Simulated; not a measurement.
## AlCo (Pm-3m): in-plane stress against strain, fitted and tested on a withheld row

System: AlCo (Pm-3m), 1 Al and 1 Co in the cell. From the study “AlCo (Pm-3m) under biaxial strain in the (111) plane”.

Method: DFT LDA, scalar-relativistic, plane waves, PAW; PAW set soft_1. Settings shared by all rows: cutoff 420 eV. The runs are without spin polarisation, although Co often carries a moment. The PAW files were made for PBE; the program adapts parts of them to the functional of the run, but their partial waves stay those of PBE, an approximation that was not tested in this session. Only the zone centre was solved, so an instability at another wavevector cannot show here.

Stress is positive in compression; energies are extrapolated to zero smearing, and E0 is that at rest; the edges not held and the atoms are relaxed in each cell; all runs use 16×16×16 k points and Methfessel-Paxton smearing of 0.2 eV.

The table, with one value held back:

```tsv
strain (%)	in-plane stress (GPa)
-4	21.60
-3	15.71
-2	?
-1	4.87
0	0.00
1	-4.51
2	-8.68
3	-12.52
4	-16.02
```

Choose a law, fit it, and give the withheld in-plane stress (strain = -2 %).

**Law.** Hooke's law makes the stress proportional to the strain at first, and higher-order elasticity bends the line, so a cubic is fitted; stress is positive in compression. In symbols, σ = c0 + c1 x + c2 x² + c3 x³, x in %, with in-plane stress in GPa.

**Fit.** Least squares on 8 rows gives c0 = 0.011108, c1 = -4.6979, c2 = 0.17428 and c3 = -3.5467e-4.

```tsv
strain (%)	computed	fit	computed − fit
-4	21.60	21.614	-0.014
-3	15.71	15.683	0.027
-1	4.87	4.884	-0.014
0	0.00	0.011	-0.011
1	-4.51	-4.513	0.003
2	-8.68	-8.690	0.010
3	-12.52	-12.524	0.004
4	-16.02	-16.015	-0.005
```

The slope at zero strain gives a biaxial modulus of −100 c1 = 470 GPa in the (111) plane.

**Prediction.** At strain = -2 % the law predicts 10.107 GPa. The computed value is 10.12 GPa, 0.013 above the prediction (0.1 % of it). The row lies between fitted rows, so this is an interpolation. The miss is about equal to the rms residual of the fit, 0.013.

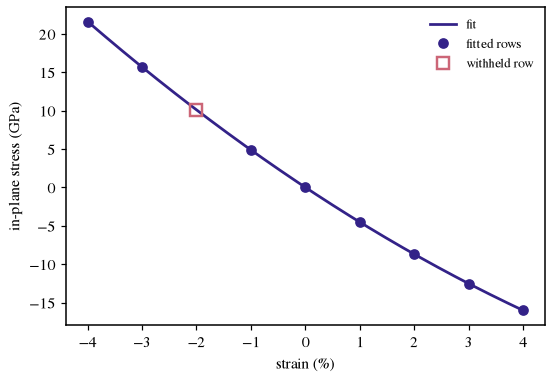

The rows, the fitted law and the withheld row.

Wall times in the study that this comes from, which may hold more runs than are used here (LDA, AlCo, 2 atoms, cutoff 420 eV), all on 4 threads of AMD EPYC (Zen 3), shared host:

| run | k-mesh | runs | wall time |
| --- | --- | --- | --- |
| cell relaxation | 14×14×14 | 1 | 10 s |
| cell relaxation | 16×16×16 | 9 | 14 to 46 s each |
| DFPT phonons | 16×16×16 | 9 | 34 s to 1.7 min each |

[Logs are printed without paths, hosts, clocks, repeated set-up lines and the standing remarks that a program may print on its own settings, such as how far it seeks lower states.]

[Hosts, paths, dates, database ids (printed as entryN), source tags and the programs' standing remarks are cut or masked in the printed files.]
